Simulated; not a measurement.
## HfS2 (P-3m1): largest Born charge in size, a third of the trace against volume, fitted and tested on a withheld row

System: HfS2 (P-3m1), 2 S and 1 Hf in the cell. From the study “HfS2 (P-3m1): zone-centre modes under pressure”.

Method: DFT PBE+D3(BJ), scalar-relativistic, plane waves, PAW; PAW set soft_1. Settings shared by all rows: cutoff 420 eV, 9×9×6 k-mesh. Spin-orbit coupling is left out, which can matter for the heavy elements here. Only the zone centre was solved, so an instability at another wavevector cannot show here.

Each row is one cell with its response, relaxed at fixed volume as far as symmetry leaves anything free; energies are extrapolated to zero smearing, and E0 is that at rest; the axis is the Cartesian z axis of the cell; shape and atoms are relaxed in each cell where symmetry leaves them free.

Results; the value marked ? is withheld:

| volume (Å³/atom) | largest Born charge in size, a third of the trace (e) |
| --- | --- |
| 19.486 | 5.2718 |
| 19.92 | 5.2374 |
| 20.353 | 5.2078 |
| 20.786 | 5.1771 |
| 21.219 | 5.1523 |
| 21.435 | 5.1401 |
| 21.652 | 5.1325 |
| 22.085 | 5.1055 |
| 22.518 | ? |
| 22.951 | 5.0633 |

**Question.** Fit the rows given and predict the largest Born charge in size, a third of the trace at volume = 22.518 Å³/atom.

**Law.** No simple law fixes how Z* follows the volume; over a few percent its logarithm is smooth, so a cubic in u = ln(V/21.435) is fitted. In symbols, ln Z* = c0 + c1 u + c2 u² + c3 u³, with largest Born charge in size, a third of the trace in e.

**Fit.** Least squares on 9 rows gives c0 = 1.63725, c1 = -0.228865, c2 = 0.202581 and c3 = -1.76719.

| volume (Å³/atom) | ln Z* | computed | fit | computed − fit |
| --- | --- | --- | --- | --- |
| 19.486 | 1.6624 | 5.2718 | 5.27216 | -0.00036 |
| 19.92 | 1.6558 | 5.2374 | 5.23732 | 0.00008 |
| 20.353 | 1.6502 | 5.2078 | 5.20643 | 0.00137 |
| 20.786 | 1.6442 | 5.1771 | 5.17857 | -0.00147 |
| 21.219 | 1.6394 | 5.1523 | 5.15306 | -0.00076 |
| 21.435 | 1.6371 | 5.1401 | 5.14101 | -0.00091 |
| 21.652 | 1.6356 | 5.1325 | 5.12927 | 0.00323 |
| 22.085 | 1.6303 | 5.1055 | 5.10667 | -0.00117 |
| 22.951 | 1.6220 | 5.0633 | 5.06317 | 0.00013 |

At u = 0 the slope d ln Z* / d ln V is -0.229, so Z* falls as the cell expands.

**Prediction.** At volume = 22.518 Å³/atom, the fit gives ln Z* = 1.6262, so the law predicts 5.08477 e. The computed value is 5.0829 e, 0.00187 below the prediction (under 0.1 % of it). The row lies between fitted rows, so this is an interpolation.

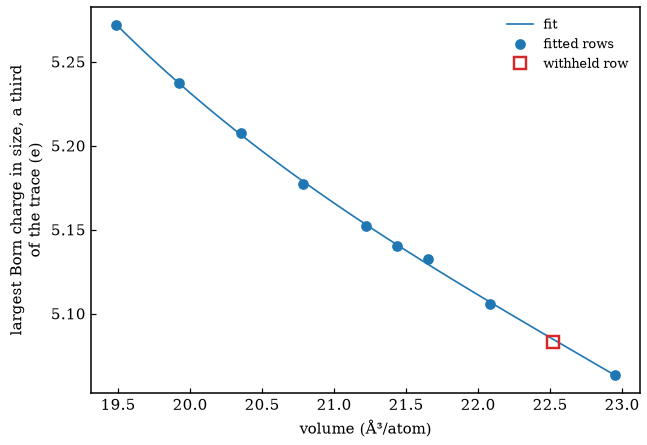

The rows, the fitted law and the withheld row.

Measured cost of this study's runs, whether or not they are used above (PBE+D3(BJ), HfS2, 3 atoms, k-mesh 9×9×6, cutoff 420 eV), all on 4 threads of Arm Neoverse V1, shared host:

| run | runs | wall time |
| --- | --- | --- |
| cell relaxation | 11 | 6.6 to 15 s each |
| DFPT phonons and Raman tensors | 1 | 12 min |
| DFPT phonons | 9 | 92 s to 1.9 min each |

[Hosts, paths, dates, database ids (printed as entryN), source tags and the programs' standing remarks are cut or masked in the printed files.]
